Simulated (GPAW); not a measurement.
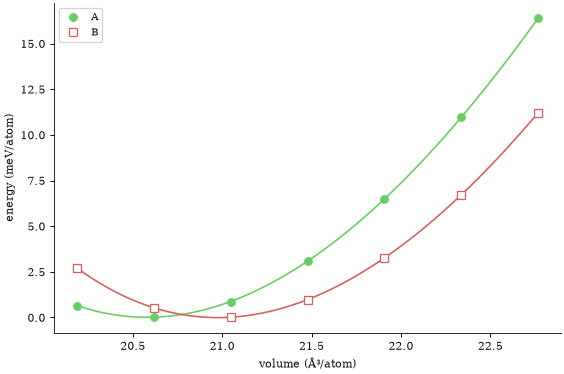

The figure compares two calculations of the energy against volume, each curve from its own zero. The first is for NaCl, space group Pm-3m (No. 221).

The cell holds 2 atoms.

Computed with GPAW 26.7.0: PAW DFT in plane waves, on a grid or in atomic orbitals, no spin polarisation; energies at scaled volumes of the given cell, shape and fractions fixed, counted from the fit's minimum, third-order Birch-Murnaghan fit. Level: TPSS with D4.

- k mesh: 6×6×6
- occupations: Fermi–Dirac
- smearing width: 0.05 eV
- potentials: GPAW PAW data sets (gpaw data 1.2.1)
- wave cutoff: 800 eV
- program settings: basis pw

In the second, the level changes from TPSS with D4 to PBE with D4.

**Which of A and B is the second calculation, and what did the change do?**

B. The equilibrium volume rises from 20.58 to 20.98 Å³/atom (+1.9 %) and the bulk modulus hardly changes (27.1 and 27.4 GPa).

For TPSS with D4, limits of the calculation: the fit and the printed pressures don't fully agree, or the minimum lies near the end of the range.

V0 and the bulk modulus come from third-order Birch–Murnaghan fits.

Wall time of the runs with 2 atoms in the input: PBE+D4 equation of state, 43 s; TPSS+D4 equation of state, 8.3 min. They ran on one thread of Intel Xeon 6975P-C (Granite Rapids). The times give a sense of scale, and aren't a controlled comparison. The hosts were shared with other jobs.
